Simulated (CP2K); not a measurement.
**SCl2O2 (sulfuryl chloride) at revPBE-D3(BJ)/TZV2P-MOLOPT-PBE-GTH (core potential)**

What is the vertical ionisation energy of SCl2O2 (sulfuryl chloride) at revPBE-D3(BJ)/TZV2P-MOLOPT-PBE-GTH (core potential)? 

The calculation is run with CP2K 2026.2.

1 further run of the same task is left out (set aside as unsound or not needed).

**The experiment to reproduce.**

NIST CCCBDB quotes, for the gas: dipole moment 1.81 D.

The runs below are set against these values where they give the same quantity.

### Step 1. The molecule

SCl2O2 has 5 atoms, charge 0, and is taken as a singlet. SMILES: `O=S(=O)(Cl)Cl`. Geometry: relaxed at PBE0-D4/def2-TZVP.

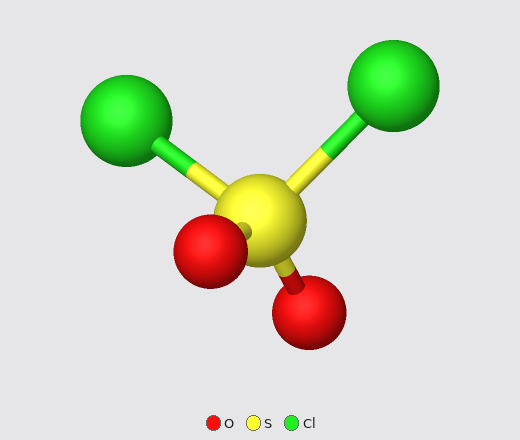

Viewed from a chosen angle; oxygen red, sulfur yellow, chlorine green.

### Step 2. The energy at revPBE-D3(BJ)/TZV2P-MOLOPT-PBE-GTH (core potential)

Contents of mol.inp:

```
&GLOBAL
  PROJECT_NAME mol
  RUN_TYPE ENERGY
  PRINT_LEVEL MEDIUM
&END GLOBAL

&FORCE_EVAL
  METHOD QS
  &DFT
    BASIS_SET_FILE_NAME BASIS_MOLOPT_UZH
    POTENTIAL_FILE_NAME POTENTIAL_UZH
    &QS
      METHOD GPW
      EPS_DEFAULT 1.0E-10
    &END QS
    &MGRID
      CUTOFF 400
      REL_CUTOFF 50
      NGRIDS 4
    &END MGRID
    &POISSON
      PERIODIC NONE
      POISSON_SOLVER MULTIPOLE
    &END POISSON
    &SCF
      SCF_GUESS ATOMIC
      EPS_SCF 1.0E-06
      MAX_SCF 100
      ADDED_MOS 3
      &DIAGONALIZATION
        ALGORITHM STANDARD
      &END DIAGONALIZATION
      &MIXING
        METHOD BROYDEN_MIXING
        ALPHA 0.4
        NBUFFER 4
      &END MIXING
    &END SCF
    &XC
      &XC_FUNCTIONAL
        &PBE
          PARAMETRIZATION REVPBE
        &END PBE
      &END XC_FUNCTIONAL
      &VDW_POTENTIAL
        POTENTIAL_TYPE PAIR_POTENTIAL
        &PAIR_POTENTIAL
          TYPE DFTD3(BJ)
          PARAMETER_FILE_NAME dftd3.dat
          REFERENCE_FUNCTIONAL revPBE
          R_CUTOFF 15
        &END PAIR_POTENTIAL
      &END VDW_POTENTIAL
    &END XC
    &PRINT
      &MOMENTS
        PERIODIC F
        REFERENCE COM
        MAX_MOMENT 1
      &END MOMENTS
      &MO ON
        ENERGIES T
        OCCUPATION_NUMBERS T
        NDIGITS 6
        &EACH
          QS_SCF 0
        &END EACH
        ADD_LAST NUMERIC
      &END MO
      &HIRSHFELD OFF
      &END HIRSHFELD
    &END PRINT
  &END DFT
  &SUBSYS
    &CELL
      ABC 9.2 9.6 9.8
      PERIODIC NONE
    &END CELL
    &COORD
      UNIT bohr
      O      1.6366918     0.5674848    -2.3557326
      S     -0.1294462     0.2396173    -0.3737878
      O     -2.6110346     1.2353140    -0.4554240
      Cl    -0.3960866    -3.4869226     0.3399617
      Cl     1.4998756     1.4445066     2.8451717
    &END COORD
    &TOPOLOGY
      &CENTER_COORDINATES
      &END CENTER_COORDINATES
    &END TOPOLOGY
    &KIND O
      BASIS_SET TZV2P-MOLOPT-PBE-GTH-q6
      POTENTIAL GTH-PBE-q6
    &END KIND
    &KIND S
      BASIS_SET TZV2P-MOLOPT-PBE-GTH-q6
      POTENTIAL GTH-PBE-q6
    &END KIND
    &KIND Cl
      BASIS_SET TZV2P-MOLOPT-PBE-GTH-q7
      POTENTIAL GTH-PBE-q7
    &END KIND
  &END SUBSYS
&END FORCE_EVAL
```

Launch:

```sh
$ OMP_NUM_THREADS=1 cp2k.psmp -i mol.inp -o mol.out
```

Output:

```text
CP2K| version string:                                       CP2K version 2026.2
[...]
 GLOBAL| Method name                                                        CP2K
[...]
 GLOBAL| Run type                                                         ENERGY
[...]
 DFT| Spin restricted Kohn-Sham (RKS) calculation                            RKS
 DFT| Multiplicity                                                             1
[...]
 DFT| Charge                                                                   0
[...]
 FUNCTIONAL| PBE:
[...]
 QS| Method:                                                                 GPW
[...]
 QS| Density cutoff [a.u.]:                                                200.0
[...]
 QS| Relative density cutoff [a.u.]:                                        25.0
[...]
                             - Atoms:                                          5
[...]
                             - Spherical basis functions:                    145
[...]
 Number of electrons:                                                         32
[...]
     1 NoMix/Diag. 0.40E+00    2.7     0.83735130       -72.6713946526 -7.27E+01
[...]
    18 Broy./Diag. 0.40E+00    2.6     0.00000093       -72.2979698677 -9.35E-08
  *** SCF run converged in    18 steps ***
[...]
  Overlap energy of the core charge distribution:               0.00000100491430
  Self energy of the core charge distribution:               -174.65962312622941
  Core Hamiltonian energy:                                     44.93665426066027
  Hartree energy:                                              72.72687122020727
  Exchange-correlation energy:                                -15.28628953322260
  Dispersion energy:                                           -0.01558369406467
  Total energy:                                               -72.29796986773482
[...]
                     Mulliken Population Analysis
 #  Atom  Element  Kind  Atomic population                           Net charge
       1     O        1          6.313797                             -0.313797
       2     S        2          5.231427                              0.768573
       3     O        1          6.313563                             -0.313563
       4     Cl       3          7.070314                             -0.070314
       5     Cl       3          7.070900                             -0.070900
 # Total charge                             32.000000                 -0.000000
[...]
  Dipole moment [Debye]
    X=  0.4612355E+00 Y= -0.8791057E+00 Z=  0.1340276E+01  Total=      1.6679045
 ENERGY| Total FORCE_EVAL ( QS ) energy [hartree]            -72.297969867734821
[...]
```

Run time: 64 s. Hardware: 1 thread of Intel Xeon at 2.70GHz, shared host; peak memory 1.1 GiB.

### Step 3. The doublet cation, same level

Contents of job.inp:

```
&FORCE_EVAL
   METHOD QUICKSTEP
   &DFT
      BASIS_SET_FILE_NAME BASIS_MOLOPT_UZH
      POTENTIAL_FILE_NAME POTENTIAL_UZH
      CHARGE 1
      MULTIPLICITY 2
      SPIN_POLARIZED T
      &QS
         METHOD GPW
         EPS_DEFAULT 1.0E-10
      &END QS
      &MGRID
         CUTOFF 400
         REL_CUTOFF 50
         NGRIDS 4
      &END MGRID
      &POISSON
         PERIODIC NONE
         POISSON_SOLVER MULTIPOLE
      &END POISSON
      &SCF
         SCF_GUESS ATOMIC
         EPS_SCF 1.0E-06
         MAX_SCF 40
         &OT ON
            MINIMIZER CG
            PRECONDITIONER FULL_SINGLE_INVERSE
         &END OT
         &OUTER_SCF
            EPS_SCF 1.0E-06
            MAX_SCF 10
         &END OUTER_SCF
      &END SCF
      &XC
         &XC_FUNCTIONAL
            &PBE
               PARAMETRIZATION REVPBE
            &END PBE
         &END XC_FUNCTIONAL
         &VDW_POTENTIAL
            POTENTIAL_TYPE PAIR_POTENTIAL
            &PAIR_POTENTIAL
               TYPE DFTD3(BJ)
               PARAMETER_FILE_NAME dftd3.dat
               REFERENCE_FUNCTIONAL revPBE
               R_CUTOFF 15
            &END PAIR_POTENTIAL
         &END VDW_POTENTIAL
      &END XC
      &PRINT
         &MOMENTS
            PERIODIC F
            REFERENCE COM
            MAX_MOMENT 1
         &END MOMENTS
         &MO_CUBES
            NLUMO 1
            NHOMO -1
            WRITE_CUBE F
         &END MO_CUBES
         &HIRSHFELD OFF
         &END HIRSHFELD
      &END PRINT
   &END DFT
   &SUBSYS
      &CELL
         ABC [angstrom] 9.2 9.6 9.8
         PERIODIC NONE
      &END CELL
      &COORD
         O      0.866100     0.300300    -1.246600
         S     -0.068500     0.126800    -0.197800
         O     -1.381700     0.653700    -0.241000
         Cl    -0.209600    -1.845200     0.179900
         Cl     0.793700     0.764400     1.505600
      &END COORD
      &TOPOLOGY
         &CENTER_COORDINATES
         &END CENTER_COORDINATES
      &END TOPOLOGY
      &KIND O
         BASIS_SET TZV2P-MOLOPT-PBE-GTH-q6
         POTENTIAL GTH-PBE-q6
      &END KIND
      &KIND S
         BASIS_SET TZV2P-MOLOPT-PBE-GTH-q6
         POTENTIAL GTH-PBE-q6
      &END KIND
      &KIND Cl
         BASIS_SET TZV2P-MOLOPT-PBE-GTH-q7
         POTENTIAL GTH-PBE-q7
      &END KIND
   &END SUBSYS
&END FORCE_EVAL

&GLOBAL
   PROJECT_NAME job
   RUN_TYPE ENERGY
   PRINT_LEVEL MEDIUM
&END GLOBAL
```

Launch:

```sh
$ OMP_NUM_THREADS=1 cp2k.psmp job.inp > job.out
```

Output:

```text
CP2K| version string:                                       CP2K version 2026.2
[...]
 GLOBAL| Method name                                                        CP2K
[...]
 GLOBAL| Run type                                                         ENERGY
[...]
 DFT| Spin unrestricted (spin-polarized) Kohn-Sham calculation               UKS
 DFT| Multiplicity                                                             2
[...]
 DFT| Charge                                                                   1
[...]
 FUNCTIONAL| PBE:
[...]
 QS| Method:                                                                 GPW
[...]
 QS| Density cutoff [a.u.]:                                                200.0
[...]
 QS| Relative density cutoff [a.u.]:                                        25.0
[...]
                             - Atoms:                                          5
[...]
                             - Spherical basis functions:                    145
[...]
 Number of electrons:                                                         16
[...]
     1 OT CG       0.80E-01    5.1     0.04972396       -68.7972353040 -6.88E+01
[...]
     5 OT CG       0.21E+00    4.1     0.00000085       -71.8801926665 -5.27E-10
  *** SCF run converged in     5 steps ***
[...]
  Overlap energy of the core charge distribution:               0.00000100491452
  Self energy of the core charge distribution:               -174.65962312622941
  Core Hamiltonian energy:                                     44.49299041804248
  Hartree energy:                                              73.21040349948052
  Exchange-correlation energy:                                -14.90838076869570
  Dispersion energy:                                           -0.01558369399859
  Total energy:                                               -71.88019266648617
[...]
                     Mulliken Population Analysis
 #  Atom  Element  Kind  Atomic population (alpha,beta) Net charge  Spin moment
       1     O        1         3.204392     2.926578    -0.130971     0.277814
       2     S        2         2.593052     2.637455     0.769493    -0.044403
       3     O        1         3.204548     2.925892    -0.130440     0.278656
       4     Cl       3         3.499502     3.253814     0.246684     0.245688
       5     Cl       3         3.498506     3.256261     0.245233     0.242245
 # Total charge and spin       16.000000    15.000000     1.000000     1.000000
[...]
  Dipole moment [Debye]
    X=  0.4418446E+00 Y= -0.8591439E+00 Z=  0.1298604E+01  Total=      1.6185575
[...]
 HOMO - LUMO gap [eV] :    0.094304
 ENERGY| Total FORCE_EVAL ( QS ) energy [hartree]            -71.880192666486167
[...]
```

Run time: 9.8 min. Hardware: 1 thread of Intel Xeon at 2.70GHz, shared host; peak memory 0.98 GiB.

### Step 4. Outcome

Level: revPBE-D3(BJ)/TZV2P-MOLOPT-PBE-GTH (core potential).

```
                                          quantity          value
                      singlet SCl2O2: total energy   -72.29797 Eh
                     singlet SCl2O2: dipole moment         1.67 D
                       singlet SCl2O2: HOMO energy       -8.21 eV
                       singlet SCl2O2: LUMO energy       -3.86 eV
                     singlet SCl2O2: HOMO–LUMO gap        4.35 eV
                 singlet SCl2O2: dispersion energy  -40.91 kJ/mol
                      doublet cation: total energy   -71.88019 Eh
doublet cation: HOMO energy (highest over α and β)      -14.62 eV
 doublet cation: LUMO energy (lowest over α and β)      -14.52 eV
                 doublet cation: dispersion energy  -40.91 kJ/mol
                              doublet cation: ⟨S²⟩          0.754
vertical ionisation energy (to the doublet cation)      11.368 eV
```

**Reading.** The vertical ionisation energy comes to 11.37 eV (1097 kJ/mol). −ε(HOMO) before ionisation, 8.21 eV, is 3.16 eV below this ionisation energy. At revPBE-D3(BJ)/TZV2P-MOLOPT-PBE-GTH: Experiment gives 1.81 D for the dipole moment (NIST CCCBDB), so the computed value is 0.14 D (8 %) too low.
